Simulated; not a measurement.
# Mg3SbBr: what a guessed cell relaxes into, part 2 of 3

Aim: relax a trial structure of Mg3SbBr and see where it ends.

DFT PBE, scalar-relativistic, plane waves, PAW. Earlier steps stand in the parts before.

**3. Coarse relaxation**

input.yaml

```yaml
crystal:
  lattice:
    - [4.66402817, 0.0, 0.0]
    - [0.0, 4.66402817, 0.0]
    - [0.0, 0.0, 4.66402817]
  atoms:
    - { symbol: Mg, position: [0.5, 0.0, 0.0] }
    - { symbol: Mg, position: [0.0, 0.5, 0.0] }
    - { symbol: Mg, position: [0.0, 0.0, 0.5] }
    - { symbol: Sb, position: [0.5, 0.5, 0.5] }
    - { symbol: Br, position: [0.0, 0.0, 0.0] }
basis:
  ecutwfc: 420
kpoints:
  mp_grid: { grid: [4, 4, 4] }
hamiltonian:
  xc: pbe
scf:
  occupations: { method: gaussian, width: 0.1 }
  lower_state_search: "off"
output:
  forces: true
  stress: true
  eigenvalues: true
relax:
  adjacent_minimum: "off"
  f_tol: 0.04
  max_steps: 70
  cell: { stress_tol: 0.4 }
```

Run with:

```
$ dft run input.yaml --threads 1 --pin off --max-ram 2048MiB --backend cpu --events-out ev --progress --plain --runs-dir out
```

Output:

```text
Warning: RAYON_NUM_THREADS=1 ignored (pool sized by the plan → 1); use --threads N
Engine: dft, x86_64-unknown-linux-gnu
Pseudopotentials: kind: paw
Pseudopotential: Mg, paw, valence charge 10, recommended cutoff 420 eV (normal), Mg.paw
Pseudopotential: Sb, paw, valence charge 15, recommended cutoff 420 eV (normal), Sb.paw
Pseudopotential: Br, paw, valence charge 7, recommended cutoff 420 eV (normal), Br.paw
Functional definition: PBE
  parameter kappa = 0.804
  parameter beta = 0.06672455060314922
  exchange = pbe_x(kappa = kappa, mu = beta*pi^2/3)
  correlation = pbe_c(beta = beta)
Crystal: 5 atoms, lattice volume = 101.457 Å³
Basis set: ecut = 420 eV, 1935 PW (Γ), exchange–correlation on 64×64×64 points (8 copies of the dense FFT grid, shifted against one another)
Bands: 32, of which v1, the nominal top of the filled ones, is band 26 counted from 1 (25 counted from 0)
Symmetry: 48 space group operations
Space group: Pm-3m (ITA 221), of the structure as read, at distance tolerance 4.7e-5 Å
k-points: 10 of 64
Non-local potential: Mg, projectors of the file, l = 0: 3, l = 1: 2, l = 2: 1
Non-local potential: Sb, projectors of the file, l = 0: 2, l = 1: 2, l = 2: 2, l = 3: 2
Non-local potential: Br, projectors of the file, l = 0: 2, l = 1: 2, l = 2: 2
PAW form: soft (Blöchl's): semilocal exchange-correlation on the pseudo side does not see the compensation charge
PAW one-centre angular grid: Mg, 110 points (default); XC on 64 Gauss nodes
PAW one-centre angular grid: Sb, 590 points (default); XC on 64 Gauss nodes
PAW one-centre angular grid: Br, 110 points (default); XC on 64 Gauss nodes
Initial density: superposition of atomic densities (neutral atoms: chi_scale 0, normalization atom), corrected by the library's trained network
Initial wavefunctions: pseudopotential atomic-orbital guess
Functional: x = pbe(κ = 0.804, μ = 0.2195149727645171), c = pbe(β = 0.06672455060314922)
SCF iter   1: F=—  HF=-15036.353877 eV  |F-HF|=—  |Δ(HF+E_count)|=         —  Δρ=4.16e-3  dr2=6.23e-2  ethr=1.77e-3  ⟨swp⟩=6.9  Hψ=1529  notcnv=0
preconditioner: auto → Resta (q_TF=auto, 2.441 Å⁻¹)  ε∞=4.2  [insulator: Δε(μ)=0.223 eV  Ē_g=8.198 eV  σ=0.100 eV  W_gap=0.85  n_scr=26 (ndim 8)  ℏωp=14.7 eV  f_vac=0.000  D(μ)=1.35/eV (n_scr^D=6)  ε∞_Penn≈4.2]
SCF iter   2: F=—  HF=-15036.341479 eV  |F-HF|=—  |Δ(HF+E_count)|=   1.24e-2  Δρ=2.23e-3  dr2=1.09e-2  ethr=1.20e-4  ⟨swp⟩=1.8  Hψ=457  notcnv=0  defer=1
SCF iter   3: F=—  HF=-15036.339264 eV  |F-HF|=—  |Δ(HF+E_count)|=   2.21e-3  Δρ=8.03e-4  dr2=9.33e-4  ethr=2.09e-5  ⟨swp⟩=2.0  Hψ=385  notcnv=0  defer=1
SCF iter   4: F=—  HF=-15036.339154 eV  |F-HF|=—  |Δ(HF+E_count)|=   1.11e-4  Δρ=1.49e-4  dr2=3.04e-5  ethr=1.79e-6  ⟨swp⟩=2.0  Hψ=367  notcnv=0  defer=1
SCF iter   5: F=—  HF=-15036.339045 eV  |F-HF|=—  |Δ(HF+E_count)|=   1.09e-4  Δρ=3.62e-5  dr2=1.94e-6  ethr=5.84e-8  ⟨swp⟩=2.0  Hψ=450  notcnv=0  defer=1
SCF iter   6: F=-15036.339045 eV  HF=-15036.339045 eV  |F-HF|=2.39e-8  |Δ(HF+E_count)|=   8.37e-8  Δρ=6.53e-6  dr2=5.36e-8  ethr=1.92e-10  ⟨swp⟩=8.8  Hψ=1861  notcnv=0
SCF 1 converged in 6 iterations: F = -15036.339045 eV  dr2 = 5.36e-8
relax step   1: F+E_penalty+E_count = -15036.33904505 eV  Δ(F+E_penalty+E_count) = +0.000e0 eV  max|allowed force component| = 4.759e-28 eV/Å  Δτ_max = 0.0000 Å  P = +20.224 GPa  Ω = 101.457 Å³  (6 SCF iters, dr2 threshold 1.00e-7 eV, accepted)
Crystal: 5 atoms, lattice volume = 117.031 Å³
Basis set: ecut = 420 eV, 2301 PW (Γ), exchange–correlation on 64×64×64 points (8 copies of the dense FFT grid, shifted against one another)
Initial density: handed on by an earlier stage of this run
Initial wavefunctions: those handed on with the density
iter 1 solved again at ethr=3.00e-5 eV; its pass at ethr=3.10e-3 eV (dr2=1.56e-2 eV) is discarded
SCF iter   1: F=—  HF=-15037.693746 eV  |F-HF|=—  |Δ(HF+E_count)|=         —  Δρ=3.02e-3  dr2=1.57e-2  ethr=3.00e-5  ⟨swp⟩=2.0  Hψ=1914  notcnv=0
preconditioner: auto → Kerker (q_TF=auto, 2.383 Å⁻¹)  [metal: Δε(μ)=0.129 eV  Ē_g=7.611 eV  σ=0.100 eV  W_gap=0.49  n_scr=26 (ndim 8)  ℏωp=13.7 eV  f_vac=0.000  D(μ)=1.92/eV (n_scr^D=6)]
SCF iter   2: F=—  HF=-15037.687766 eV  |F-HF|=—  |Δ(HF+E_count)|=   5.98e-3  Δρ=2.04e-3  dr2=8.22e-3  ethr=3.00e-5  ⟨swp⟩=2.0  Hψ=579  notcnv=0
preconditioner: auto → Resta (q_TF=auto, 2.383 Å⁻¹)  ε∞=4.3  [insulator: Δε(μ)=0.134 eV  Ē_g=7.600 eV  σ=0.100 eV  W_gap=0.51  n_scr=26 (ndim 8)  ℏωp=13.7 eV  f_vac=0.000  D(μ)=1.92/eV (n_scr^D=6)  ε∞_Penn≈4.3]
SCF iter   3: F=—  HF=-15037.684952 eV  |F-HF|=—  |Δ(HF+E_count)|=   2.81e-3  Δρ=5.83e-4  dr2=5.91e-4  ethr=1.58e-5  ⟨swp⟩=1.9  Hψ=385  notcnv=0
SCF iter   4: F=—  HF=-15037.684860 eV  |F-HF|=—  |Δ(HF+E_count)|=   9.22e-5  Δρ=1.14e-4  dr2=2.32e-5  ethr=1.14e-6  ⟨swp⟩=2.3  Hψ=467  notcnv=0
SCF iter   5: F=—  HF=-15037.685119 eV  |F-HF|=—  |Δ(HF+E_count)|=   2.59e-4  Δρ=3.20e-5  dr2=1.37e-6  ethr=4.46e-8  ⟨swp⟩=2.1  Hψ=484  notcnv=0
SCF iter   6: F=-15037.685119 eV  HF=-15037.685119 eV  |F-HF|=1.22e-8  |Δ(HF+E_count)|=   8.42e-8  Δρ=8.55e-6  dr2=7.68e-8  ethr=9.62e-10  ⟨swp⟩=7.6  Hψ=1492  notcnv=0
SCF 2 converged in 6 iterations: F = -15037.685119 eV  dr2 = 7.68e-8
relax step   2: F+E_penalty+E_count = -15037.68511892 eV  Δ(F+E_penalty+E_count) = -1.346e0 eV  max|allowed force component| = 1.633e-29 eV/Å  Δτ_max = 0.0000 Å  P = +8.719 GPa  Ω = 117.031 Å³  energy of the carried Pulay correction = -1.722e-3 eV  (6 SCF iters, dr2 threshold 5.00e-7 eV, accepted)
Crystal: 5 atoms, lattice volume = 132.373 Å³
Basis set: ecut = 420 eV, 2553 PW (Γ), exchange–correlation on 64×64×64 points (8 copies of the dense FFT grid, shifted against one another)
iter 1 solved again at ethr=4.83e-5 eV; its pass at ethr=3.10e-3 eV (dr2=2.51e-2 eV) is discarded
SCF iter   1: F=—  HF=-15038.205008 eV  |F-HF|=—  |Δ(HF+E_count)|=         —  Δρ=2.75e-3  dr2=2.54e-2  ethr=4.83e-5  ⟨swp⟩=2.0  Hψ=1887  notcnv=0
preconditioner: auto → Kerker (q_TF=auto, 2.335 Å⁻¹)  [metal: Δε(μ)=0.092 eV  Ē_g=7.129 eV  σ=0.100 eV  W_gap=0.42  n_scr=26 (ndim 8)  ℏωp=12.9 eV  f_vac=0.000  D(μ)=2.35/eV (n_scr^D=18)]
SCF iter   2: F=—  HF=-15038.198368 eV  |F-HF|=—  |Δ(HF+E_count)|=   6.64e-3  Δρ=1.86e-3  dr2=1.31e-2  ethr=4.83e-5  ⟨swp⟩=1.4  Hψ=393  notcnv=0
SCF iter   3: F=—  HF=-15038.194170 eV  |F-HF|=—  |Δ(HF+E_count)|=   4.20e-3  Δρ=6.68e-4  dr2=1.49e-3  ethr=2.52e-5  ⟨swp⟩=2.0  Hψ=384  notcnv=0
SCF iter   4: F=—  HF=-15038.193779 eV  |F-HF|=—  |Δ(HF+E_count)|=   3.91e-4  Δρ=2.15e-4  dr2=9.96e-5  ethr=2.87e-6  ⟨swp⟩=2.7  Hψ=541  notcnv=0
SCF iter   5: F=—  HF=-15038.194149 eV  |F-HF|=—  |Δ(HF+E_count)|=   3.70e-4  Δρ=5.49e-5  dr2=6.02e-6  ethr=1.91e-7  ⟨swp⟩=2.1  Hψ=451  notcnv=0
SCF iter   6: F=-15038.194149 eV  HF=-15038.194149 eV  |F-HF|=5.34e-8  |Δ(HF+E_count)|=   9.52e-8  Δρ=1.14e-5  dr2=2.15e-7  ethr=9.62e-10  ⟨swp⟩=5.9  Hψ=1613  notcnv=0
SCF 3 converged in 6 iterations: F = -15038.194149 eV  dr2 = 2.15e-7
relax step   3: F+E_penalty+E_count = -15038.19414939 eV  Δ(F+E_penalty+E_count) = -5.090e-1 eV  max|allowed force component| = 7.707e-29 eV/Å  Δτ_max = 0.0000 Å  P = +2.513 GPa  Ω = 132.373 Å³  energy of the carried Pulay correction = -3.197e-3 eV  (6 SCF iters, dr2 threshold 5.00e-7 eV, accepted)
Crystal: 5 atoms, lattice volume = 139.783 Å³
Basis set: ecut = 420 eV, 2777 PW (Γ), exchange–correlation on 64×64×64 points (8 copies of the dense FFT grid, shifted against one another)
iter 1 solved again at ethr=1.29e-5 eV; its pass at ethr=3.10e-3 eV (dr2=6.71e-3 eV) is discarded
SCF iter   1: F=—  HF=-15038.263478 eV  |F-HF|=—  |Δ(HF+E_count)|=         —  Δρ=1.30e-3  dr2=6.70e-3  ethr=1.29e-5  ⟨swp⟩=2.1  Hψ=1759  notcnv=0
preconditioner: auto → Resta (q_TF=auto, 2.314 Å⁻¹)  ε∞=4.3  [insulator: Δε(μ)=0.144 eV  Ē_g=6.897 eV  σ=0.100 eV  W_gap=0.66  n_scr=26 (ndim 8)  ℏωp=12.6 eV  f_vac=0.000  D(μ)=2.45/eV (n_scr^D=18)  ε∞_Penn≈4.3]
SCF iter   2: F=—  HF=-15038.261341 eV  |F-HF|=—  |Δ(HF+E_count)|=   2.14e-3  Δρ=7.37e-4  dr2=1.89e-3  ethr=1.29e-5  ⟨swp⟩=1.9  Hψ=374  notcnv=0
SCF iter   3: F=—  HF=-15038.260677 eV  |F-HF|=—  |Δ(HF+E_count)|=   6.64e-4  Δρ=2.08e-4  dr2=1.04e-4  ethr=3.64e-6  ⟨swp⟩=2.0  Hψ=393  notcnv=0
SCF iter   4: F=—  HF=-15038.260994 eV  |F-HF|=—  |Δ(HF+E_count)|=   3.17e-4  Δρ=3.92e-5  dr2=2.40e-6  ethr=1.99e-7  ⟨swp⟩=2.0  Hψ=478  notcnv=0
SCF iter   5: F=-15038.260994 eV  HF=-15038.260994 eV  |F-HF|=3.81e-8  |Δ(HF+E_count)|=   3.43e-7  Δρ=1.13e-5  dr2=1.85e-7  ethr=9.62e-10  ⟨swp⟩=8.3  Hψ=1577  notcnv=0
SCF 4 converged in 5 iterations: F = -15038.260994 eV  dr2 = 1.85e-7
relax step   4: F+E_penalty+E_count = -15038.26099407 eV  Δ(F+E_penalty+E_count) = -6.684e-2 eV  max|allowed force component| = 2.105e-29 eV/Å  Δτ_max = 0.0000 Å  P = +0.479 GPa  Ω = 139.783 Å³  energy of the carried Pulay correction = -3.843e-3 eV  (5 SCF iters, dr2 threshold 5.00e-7 eV, accepted)
Crystal: 5 atoms, lattice volume = 141.841 Å³
iter 1 solved again at ethr=9.30e-7 eV; its pass at ethr=3.10e-3 eV (dr2=4.84e-4 eV) is discarded
SCF iter   1: F=—  HF=-15038.263680 eV  |F-HF|=—  |Δ(HF+E_count)|=         —  Δρ=3.59e-4  dr2=5.23e-4  ethr=9.30e-7  ⟨swp⟩=2.9  Hψ=1749  notcnv=0
preconditioner: auto → Resta (q_TF=auto, 2.308 Å⁻¹)  ε∞=4.3  [insulator: Δε(μ)=0.152 eV  Ē_g=6.825 eV  σ=0.100 eV  W_gap=0.70  n_scr=26 (ndim 8)  ℏωp=12.5 eV  f_vac=0.000  D(μ)=2.51/eV (n_scr^D=18)  ε∞_Penn≈4.3]
SCF iter   2: F=—  HF=-15038.263516 eV  |F-HF|=—  |Δ(HF+E_count)|=   1.64e-4  Δρ=2.00e-4  dr2=1.46e-4  ethr=9.30e-7  ⟨swp⟩=1.9  Hψ=370  notcnv=0
SCF iter   3: F=—  HF=-15038.263777 eV  |F-HF|=—  |Δ(HF+E_count)|=   2.61e-4  Δρ=6.36e-5  dr2=9.20e-6  ethr=2.81e-7  ⟨swp⟩=2.0  Hψ=397  notcnv=0
SCF iter   4: F=-15038.263776 eV  HF=-15038.263776 eV  |F-HF|=1.31e-7  |Δ(HF+E_count)|=   1.21e-6  Δρ=1.41e-5  dr2=2.79e-7  ethr=9.62e-10  ⟨swp⟩=5.3  Hψ=1716  notcnv=0
SCF 5 converged in 4 iterations: F = -15038.263776 eV  dr2 = 2.79e-7
relax step   5: F+E_penalty+E_count = -15038.26377569 eV  Δ(F+E_penalty+E_count) = -2.782e-3 eV  max|allowed force component| = 7.928e-30 eV/Å  Δτ_max = 0.0000 Å  P = -0.015 GPa  Ω = 141.841 Å³  energy of the carried Pulay correction = -4.016e-3 eV  (4 SCF iters, dr2 threshold 5.00e-7 eV, accepted)
Basis set: ecut = 420 eV, 2777 PW (Γ), exchange–correlation on 72×72×72 points (8 copies of the dense FFT grid, shifted against one another)
Initial wavefunctions: pseudopotential atomic-orbital guess (no wavefunctions were taken with the density)
iter 1 solved again at ethr=1.08e-6 eV; its pass at ethr=3.10e-3 eV (dr2=5.60e-4 eV) is discarded
SCF iter   1: F=—  HF=-15038.285663 eV  |F-HF|=—  |Δ(HF+E_count)|=         —  Δρ=3.93e-4  dr2=3.97e-5  ethr=1.08e-6  ⟨swp⟩=3.0  Hψ=2336  notcnv=0
preconditioner: auto → Resta (q_TF=auto, 2.308 Å⁻¹)  ε∞=4.3  [insulator: Δε(μ)=0.152 eV  Ē_g=6.819 eV  σ=0.100 eV  W_gap=0.70  n_scr=26 (ndim 8)  ℏωp=12.5 eV  f_vac=0.000  D(μ)=2.52/eV (n_scr^D=18)  ε∞_Penn≈4.3]
SCF iter   2: F=—  HF=-15038.286179 eV  |F-HF|=—  |Δ(HF+E_count)|=   5.16e-4  Δρ=1.81e-4  dr2=6.25e-6  ethr=7.63e-8  ⟨swp⟩=2.0  Hψ=581  notcnv=0
SCF iter   3: F=—  HF=-15038.286291 eV  |F-HF|=—  |Δ(HF+E_count)|=   1.12e-4  Δρ=4.37e-5  dr2=4.69e-7  ethr=1.20e-8  ⟨swp⟩=2.0  Hψ=553  notcnv=0
SCF iter   4: F=—  HF=-15038.286299 eV  |F-HF|=—  |Δ(HF+E_count)|=   8.07e-6  Δρ=3.47e-6  dr2=1.84e-8  ethr=9.01e-10  ⟨swp⟩=2.1  Hψ=475  notcnv=0
SCF iter   5: F=—  HF=-15038.286299 eV  |F-HF|=—  |Δ(HF+E_count)|=   4.08e-9  Δρ=1.38e-6  dr2=3.27e-9  ethr=6.15e-12  ⟨swp⟩=6.6  Hψ=1455  notcnv=0
SCF iter   6: F=-15038.286299 eV  HF=-15038.286299 eV  |F-HF|=8.55e-11  |Δ(HF+E_count)|=   3.83e-9  Δρ=3.24e-7  dr2=2.29e-10  ethr=6.15e-12  ⟨swp⟩=4.2  Hψ=969  notcnv=0
SCF 6 converged in 6 iterations: F = -15038.286299 eV  dr2 = 2.29e-10
relax step   6: F+E_penalty+E_count = -15038.28629908 eV  Δ(F+E_penalty+E_count) = -2.252e-2 eV  max|allowed force component| = 1.893e-29 eV/Å  Δτ_max = 0.0000 Å  P = +0.326 GPa  Ω = 141.841 Å³  stress off target by 3.26e-1 GPa  SCF on the basis re-selected at this cell (its energy is not comparable with the rows above)  (6 SCF iters)
basis re-selected at this cell: Δ(F+E_penalty+E_count) = -2.252e-2 eV, ΔP = +0.341 GPa vs the last step (what re-selecting the basis moved, of the pressure what is left beyond the Pulay correction that the steps carried, after the strain that the cell walked since its last selection, with what the two solves' SCF thresholds leave and, on support functions, any second-order correction that the steps lacked; it is no measure of the basis error at this ecutwfc). The dense FFT grid was sized anew with the basis: this SCF ran on 36×36×36 points, the steps before it on 32×32×32, so part of this shift can come from that change (see relax.cell in the input reference). This SCF's stress stands 3.26e-1 GPa from its target on what of the cell is left free (relax.cell.stress_tol is 4.00e-1 GPa) and its largest allowed force component is 1.89e-29 eV/Å (relax.f_tol is 4.00e-2 eV/Å): within both
SCF converged after 6 iterations
Free energy (F): -15038.286299 eV
Harris-Foulkes:  -15038.286299 eV  (|F-HF|=8.55e-11)
Internal energy: -15038.273726 eV  (E = F + TS)
E sigma→0 (E₀):  -15038.280012 eV
Entropy (-TS):   -0.012573 eV (-2.515 meV/atom)
Fermi energy:    6.234387 eV
--- Per-component energies (eV) ---
  E_band       = -1334.034722
  E_kinetic    = 563.551467
  E_local      = -7069.163225  (includes V_loc(G=0)·N_el)
  E_nonlocal   = 722.244006
  E_hartree    = 2676.508236
  E_xc         = -486.180097
  E_vxc        = -307.241511  (∫ρ·V_xc dr)
  E_paw        = -7702.420247  (= ΣΔE_a)
  E_vpaw       = -596.441336  (= ΣTr[D̂ρ^β])
  E_aug_tail   = -0.000009  (compensation charges beyond the density's cutoff)
  E_ewald      = -3742.813857
  E_smearing   = -0.012573  (= −TS)
  E_closure    = -0.000000  (closes the sum)
  Σ components = -15038.286299   (vs F -15038.286299, Δ=0.00e0)
--- Forces (eV/Å), atoms counted from 1 ---
  atom   1  Mg    -0.00000000     0.00000000     0.00000000
  atom   2  Mg     0.00000000    -0.00000000     0.00000000
  atom   3  Mg     0.00000000    -0.00000000    -0.00000000
  atom   4  Sb     0.00000000     0.00000000    -0.00000000
  atom   5  Br     0.00000000     0.00000000     0.00000000
  max |Σ_I F_I| component: 2.10e-29 eV/Å
--- Stress (GPa, compression-positive) ---
        0.326290       0.000000      -0.000000
        0.000000       0.326290       0.000000
       -0.000000       0.000000       0.326290
  P = ⅓ Tr σ = 0.3263 GPa (3.263 kbar)
--- Band table (eV; the first three rows and the last of 10) ---
  k-point 0: bands = ["-71.1278", "-71.1275", "-71.1275", "-37.9234", "-37.9234", "-37.9234", "-37.8665", "-37.8665", "-37.8665", "-37.8661", "-37.8661", "-37.8661", "-22.4580", "-22.4580", "-22.4580", "-22.4567", "-22.4567", "-12.4539", "-2.6378", "-0.9695", "-0.9695", "-0.9695", "4.2195", "5.0712", "5.0712", "5.0712", "5.3881", "5.3881", "9.4958", "9.4958", "9.4958", "10.4458"]
  k-point 1: bands = ["-71.1278", "-71.1276", "-71.1275", "-37.9234", "-37.9234", "-37.9234", "-37.8665", "-37.8664", "-37.8664", "-37.8662", "-37.8662", "-37.8661", "-22.4580", "-22.4580", "-22.4580", "-22.4567", "-22.4565", "-12.4398", "-2.6672", "-1.0237", "-0.9423", "-0.9423", "3.0344", "4.9844", "4.9844", "5.6502", "5.6581", "7.1898", "8.7305", "8.8852", "8.8852", "9.7132"]
  k-point 2: bands = ["-71.1277", "-71.1276", "-71.1275", "-37.9234", "-37.9233", "-37.9233", "-37.8666", "-37.8663", "-37.8663", "-37.8663", "-37.8663", "-37.8661", "-22.4580", "-22.4580", "-22.4580", "-22.4567", "-22.4564", "-12.4257", "-2.7148", "-1.0197", "-0.9144", "-0.9144", "2.3441", "4.8851", "4.8851", "6.0988", "6.7113", "7.6740", "8.4236", "8.9995", "8.9995", "9.4448"]
  k-point 9: bands = ["-71.1276", "-71.1276", "-71.1276", "-37.9277", "-37.9212", "-37.9212", "-37.8678", "-37.8678", "-37.8678", "-37.8649", "-37.8649", "-37.8649", "-22.4581", "-22.4581", "-22.4581", "-22.4563", "-22.4563", "-12.3716", "-2.1522", "-1.3594", "-1.3594", "-1.3594", "3.3685", "3.3685", "3.3685", "7.0744", "7.0744", "7.0744", "8.7455", "10.0398", "10.0398", "10.0398"]
--- Relaxed structure (5 steps of the walk, 5 accepted, 1 SCFs on fresh bases) ---
  F+E_penalty+E_count = -15038.28629908 eV   max|allowed force component| = 1.893e-29 eV/Å   (the final SCF, on the basis selected at the relaxed cell)
  cell:  # Å, volume = 141.8411 Å³
    - [5.215156889334968, 2.158646479334027e-33, 1.6049416203226967e-33]
    - [4.212971753347078e-33, 5.215156889334968, -6.419766481290787e-34]
    - [3.659266894335748e-33, -6.419766481290787e-34, 5.215156889334968]
  atoms:
    - { symbol: Mg, position: [0.5, 9.910385825419256e-34, 6.60692388359296e-35] }
    - { symbol: Mg, position: [-3.3034619418082354e-34, 0.5, -9.910385825425746e-35] }
    - { symbol: Mg, position: [-5.505769903011065e-34, 1.1011539806056895e-34, 0.5] }
    - { symbol: Sb, position: [0.5, 0.5, 0.5] }
    - { symbol: Br, position: [5.505769903028302e-34, -2.2023079611960494e-34, -9.910385825418235e-35] }
```

Run time: 6.8 s. Hardware: 1 thread of Intel Xeon 6975P-C (Granite Rapids), shared host; peak memory 0.42 GiB.

Step by step:

| step | energy from step 1 (eV/cell) | largest force component (eV/Å) | pressure (GPa) | volume (Å³) |
| --- | --- | --- | --- | --- |
| 1 | 0.0000 | 0.0000 | 20.22 | 101.46 |
| 2 | -1.3461 | 0.0000 | 8.72 | 117.03 |
| 3 | -1.8551 | 0.0000 | 2.51 | 132.37 |
| 4 | -1.9219 | 0.0000 | 0.48 | 139.78 |
| 5 | -1.9247 | 0.0000 | -0.01 | 141.84 |
| 6 | -1.9473 | 0.0000 | 0.33 | 141.84 |

Step 1 is the start. Step 6 repeats the geometry before it on a plane-wave basis chosen anew for that cell, so its energy need not be comparable with the rows above.

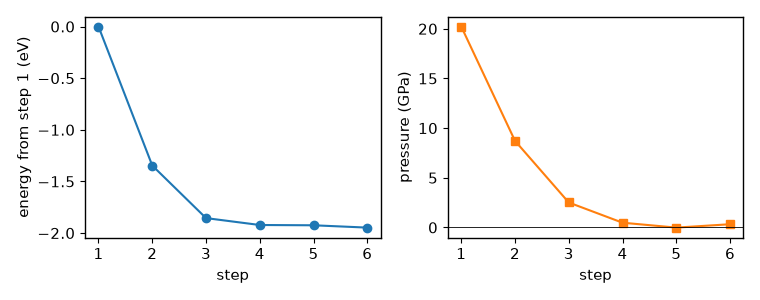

Energy and pressure along the relaxation.

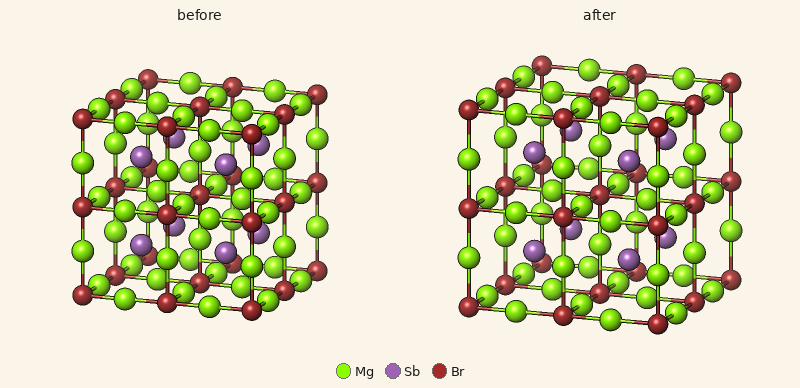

Before and after, at one scale.

|  | before | after | change |
| --- | --- | --- | --- |
| a (Å) | 4.664 | 5.215 | +11.8 % |
| b (Å) | 4.664 | 5.215 | +11.8 % |
| c (Å) | 4.664 | 5.215 | +11.8 % |
| volume (Å³/atom) | 20.29 | 28.37 | +39.8 % |
| shortest distance (Å) | 2.332 | 2.608 | +11.8 % |
| space group (0.01 Å) | Pm-3m | Pm-3m | same |

The run keeps the 48 symmetry operations of the start, so it could not have lowered the symmetry.

[end of part 2 of 3]
